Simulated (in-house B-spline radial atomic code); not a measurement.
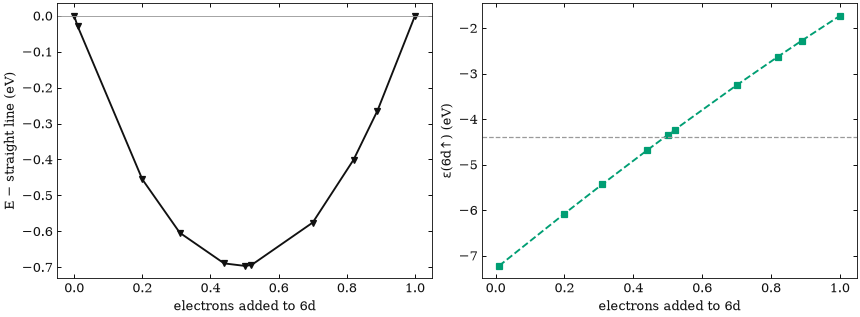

All numbers are computed, not measured: scalar-relativistic (spin-free one-electron X2C) exchange-only LDA (Slater), spin-polarised, spherical fractional occupations, Fermi nucleus, basis-set limit (an in-house B-spline radial code). The occupation of the 6d shell is varied from Ac⁺ ([Rn] 7s2) to Ac ([Rn] 6d1 7s2 (high spin)), with spherical fractional occupations. The plot shows the total energy less the straight line between the end points, and the eigenvalue of 6d↑ (the dashed line is minus the energy to take the whole electron out).

### Describe the curve.

The curve is convex (below the straight line), with the largest deviation among the points computed, −0.70 eV, at 0.5. The end points differ by 4.40 eV, the energy to take the electron out. The eigenvalue, which is the slope of the energy (Janak's theorem), moves from −7.22 eV at 0.01 to −1.73 eV at 1; for a straight line it would stay constant, and a parabola would sag by an eighth of this change, scaled to a whole electron, 0.69 eV. Convexity is the mark of the delocalisation error, which puts fractional charges too low; for p, d and f shells the spherical spreading of the fraction adds to it.

Cost: 11 timed runs behind this took 0.24 to 0.26 s of wall time each (median 0.25 s), on one thread (processor not recorded).
